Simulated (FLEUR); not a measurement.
**W: 7 runs along one coordinate**

System: W (Im-3m, 1 atom in the cell).
Method: Kohn-Sham DFT of a periodic cell, PBEsol, all-electron, no spin polarisation (FLEUR MaX-R8.1 (later development tree)).

The 7 runs differ only in the geometry, by an even scaling of the cell at fixed fractional positions. The structure derives from an entry of the Crystallography Open Database.

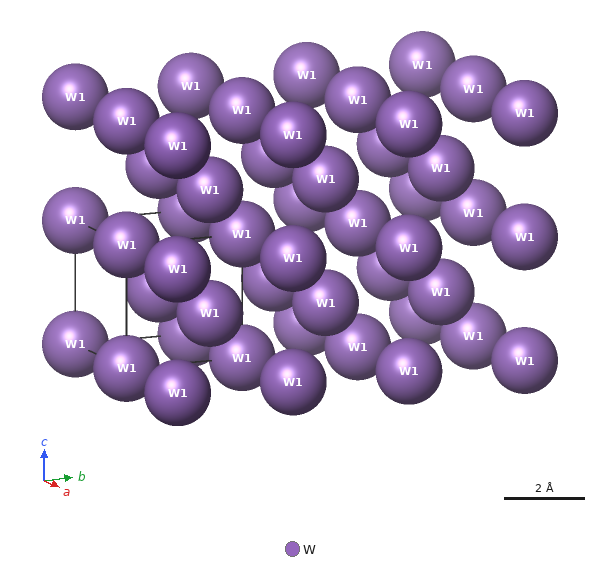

Figure 1. The structure of run 4 (spheres-only view of the cell 2 times as large as that of the calculation, set on its symmetry axes, repeated 2 × 3 × 2, seen slightly off an axis; atoms are numbered from 1 in the order of the input).

## Input of run 4
```
<?xml version="1.0" encoding="UTF-8" standalone="no"?>
<fleurInput fleurInputVersion="0.39">
   <comment>
      W                                                                                                   
   </comment>
   <calculationSetup>
      <cutoffs Kmax="4.17" Gmax="12.9" GmaxXC="12.9" numbands="0"/>
      <scfLoop itmax="60" minDistance="0.00001" maxIterBroyd="15" imix="Anderson" alpha="0.05" precondParam="0.0" spinf="2.0" sdNocoIR="T"/>
      <coreElectrons ctail="T" frcor="F" kcrel="0" coretail_lmax="0"/>
      <xcFunctional name="PBEs" relativisticCorrections="F"/>
      <magnetism jspins="1"/>
      <soc l_soc="F" theta="0.0" phi="0.0" spav="F"/>
      <expertModes spex="0" secvar="F"/>
      <geometryOptimization l_f="T" forcealpha="1.0" forcemix="BFGS" epsdisp="0.0005" epsforce="0.0002"/>
      <ldaU l_linMix="F" mixParam="0.05" spinf="1.0"/>
   </calculationSetup>
   <cell>
      <bzIntegration valenceElectrons="28.0" mode="hist" fermiSmearingEnergy="0.00183747">
         <kPointListSelection listName="default-1"/>
         <!-- k-points included here -->
         <xi:include xmlns:xi="http://www.w3.org/2001/XInclude" href="kpts.xml"> </xi:include>
      </bzIntegration>
      <!-- symmetry operations included here -->
      <xi:include xmlns:xi="http://www.w3.org/2001/XInclude" href="sym.xml"> </xi:include>
      <bulkLattice scale="1.0">
         <bravaisMatrix>
            <row-1>   -2.9901986846301867     2.9901986846301867     2.9901986846301867</row-1>
            <row-2>    2.9901986846301867    -2.9901986846301867     2.9901986846301867</row-2>
            <row-3>    2.9901986846301867     2.9901986846301867    -2.9901986846301867</row-3>
         </bravaisMatrix>
      </bulkLattice>
   </cell>
   <atomSpecies>
      <species name="Tungsten (W)" element="W" atomicNumber="74">
         <mtSphere radius="2.35" gridPoints="793" logIncrement="0.017"/>
         <atomicCutoffs lmax="10" lnonsphr="10"/>
         <electronConfig flipSpins="F">
            <coreConfig>(1s1/2) (2s1/2) (2p1/2) (2p3/2) (3s1/2) (3p1/2) (3p3/2) (4s1/2) (3d3/2) (3d5/2) (4p1/2) (4p3/2) (4d3/2) (4d5/2)</coreConfig>
            <valenceConfig>(5s1/2) (5p1/2) (5p3/2) (6s1/2) (4f5/2) (4f7/2) (5d3/2) (5d5/2)</valenceConfig>
            <stateOccupation state="(5d3/2)" spinUp="0.800000" spinDown="0.800000"/>
            <stateOccupation state="(5d5/2)" spinUp="1.200000" spinDown="1.200000"/>
         </electronConfig>
         <energyParameters s="6" p="6" d="5" f="4"/>
         <lo type="SCLO" l="0" n="5" eDeriv="0"/>
         <lo type="SCLO" l="1" n="5" eDeriv="0"/>
         <lo type="SCLO" l="2" n="5" eDeriv="2"/>
         <lo type="SCLO" l="3" n="4" eDeriv="2"/>
      </species>
   </atomSpecies>
   <atomGroups>
      <atomGroup species="Tungsten (W)">
         <relPos label="                   1">.0000000000 .0000000000 .0000000000</relPos>
         <force calculate="T" relaxXYZ="TTT"/>
      </atomGroup>
   </atomGroups>
   <output dos="F" band="F" slice="F">
      <checks vchk="F" cdinf="F"/>
      <bandDOS minEnergy="-.5*Htr" maxEnergy="0.5*Htr" sigma="0.015" storeEVData="T"/>
      <vacuumDOS vacdos="F" integ="F" star="F" nstars="0" locx1="0.0" locy1="0.0" locx2="0.0" locy2="0.0" nstm="0" tworkf="0.0"/>
      <unfoldingBand unfoldBand="F" supercellX="1" supercellY="1" supercellZ="1"/>
      <plotting iplot="0" polar="F">
         <plot TwoD="T" vec1="  1.0  0.0  0.0" vec2="  0.0  1.0  0.0" vec3="  0.0  0.0  1.0" zero="  0.0  0.0  0.0" file="plot"/>
      </plotting>
      <chargeDensitySlicing numkpt="0" minEigenval="0.0" maxEigenval="0.0" nnne="0" pallst="F"/>
      <specialOutput eonly="F"/>
      <moessbauerParams electricFieldGradient="T" isomerShift="T" coreHyperfine="T" valenceHyperfine="T"/>
      <magneticCircularDichroism mcd="F" energyLo="-10.0" energyUp="0.0"/>
   </output>
  <!-- We include the file relax.xml here to enable relaxations (see documentation) -->
  <xi:include xmlns:xi="http://www.w3.org/2001/XInclude" href="relax.xml"> <xi:fallback/> </xi:include>
</fleurInput>
```

Command:
```bash
inpgen -f crystal.txt -profile fastHighL; fleur_MPI
```

Run 5 has the same physical settings and fractional positions; its lattice vectors (Å) are:
```
  -1.592824    1.592824    1.592824
   1.592824   -1.592824    1.592824
   1.592824    1.592824   -1.592824
```

## Results, with one run withheld

| run | volume per atom (Å³) | free energy per atom, from the lowest run given (meV) |
| --- | --- | --- |
| 1 | 14.897 | 42.69 |
| 2 | 15.214 | 14.34 |
| 3 | 15.531 | 0.48 |
| 4 | 15.848 | 0.00 |
| 5 | 16.165 | ? |
| 6 | 16.482 | 34.17 |
| 7 | 16.798 | 66.47 |

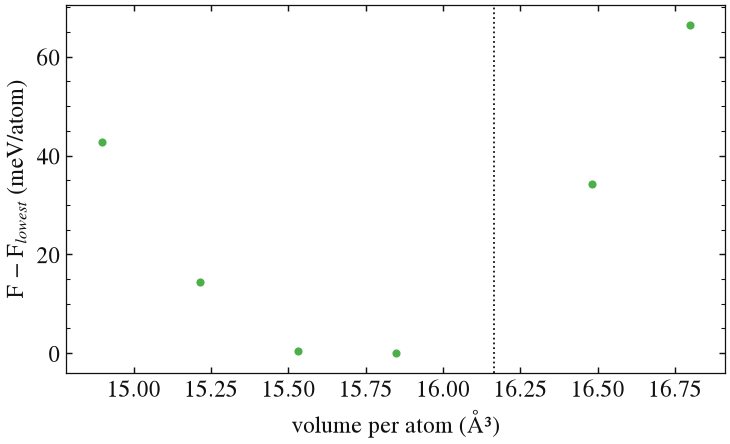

Figure 2. Free energy per atom of the runs given; the dotted line marks run 5.

Estimate the energy of run 5 from the others.

A cubic polynomial in V^(−2/3) (the Birch–Murnaghan form), fitted to the 6 runs given, misses them by at most 0.05 meV per atom. With x = V^(−2/3) − 0.15901 Å⁻², it reads F = −1.0094 − 1306.6 x + 1.3691e+06 x² − 8.5983e+05 x³ (meV per atom). At run 5 it gives 11.60 meV per atom, and the run itself gives 11.41. The fit has its minimum at 15.700 Å³ per atom, where V d²F/dV² gives 316 GPa: the bulk modulus at this level, since symmetry fixes the shape and the positions.

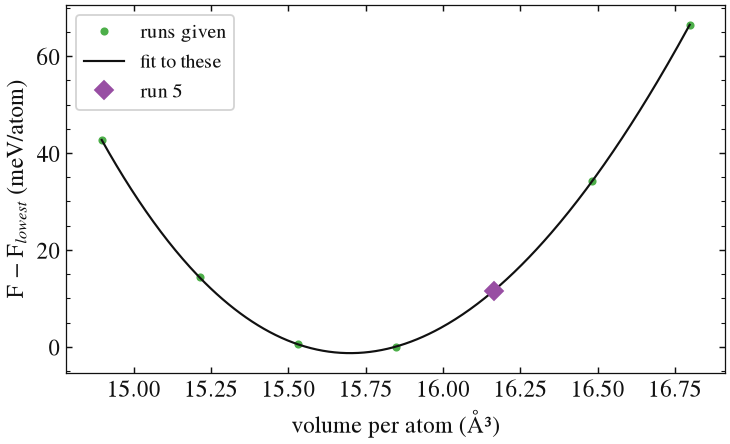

Figure 3. The fit and the withheld run.

## Output (run 5)
```
Welcome to FLEUR        (www.flapw.de)
      MaX-Release 8.1          (www.max-centre.eu)

 ========== k-point set info ==========
 Selected k-point list: default-1
 k-point list type: mesh
 12 x 12 x 12
 Number of k points: 72

 ------------Calculation Setup---------------------------
 Number of MPI-tasks      :            1
 Number of PE/node        :            1
 Number of OMP-threads    :            1
 Most efficient MPI parallelization for:
           1           2           3           4           6           8           9          12          18          24          36          72
 Additional eigenvalue parallelization possible
 Number of basis functions:          170
 Approximate size of matrices (H+S) per k-point:         0.000 GB
 --------------------------------------------------------

 Iteration:     1   Distance:      14.45072417 me/bohr^3

 Iteration:     2   Distance:      13.22779368 me/bohr^3

 Iteration:     3   Distance:       6.66764973 me/bohr^3

 Iteration:     4   Distance:       1.90311656 me/bohr^3

 Iteration:     5   Distance:       1.59046470 me/bohr^3

 Iteration:     6   Distance:       0.19529833 me/bohr^3

 Iteration:     7   Distance:       0.27790820 me/bohr^3

 Iteration:     8   Distance:       0.02211668 me/bohr^3

 Iteration:     9   Distance:       0.02770881 me/bohr^3

 Iteration:    10   Distance:       0.00190211 me/bohr^3

 Iteration:    11   Distance:       0.00015047 me/bohr^3

 Iteration:    12   Distance:       0.00003574 me/bohr^3

 Iteration:    13   Distance:       0.00000345 me/bohr^3

 ********************************************************************
 Run finished successfully
 Stop message:
   all done
 ********************************************************************
```

Notes: Spin–orbit coupling is left out, which matters for W.

Wall-clock times: PBEsol equation of state (6 runs), 15 to 18 s each; PBEsol single point, 35 s. They ran on one thread of Arm Neoverse V1. The times give a sense of scale, and aren't a controlled comparison. The hosts were shared, so the times are rough.
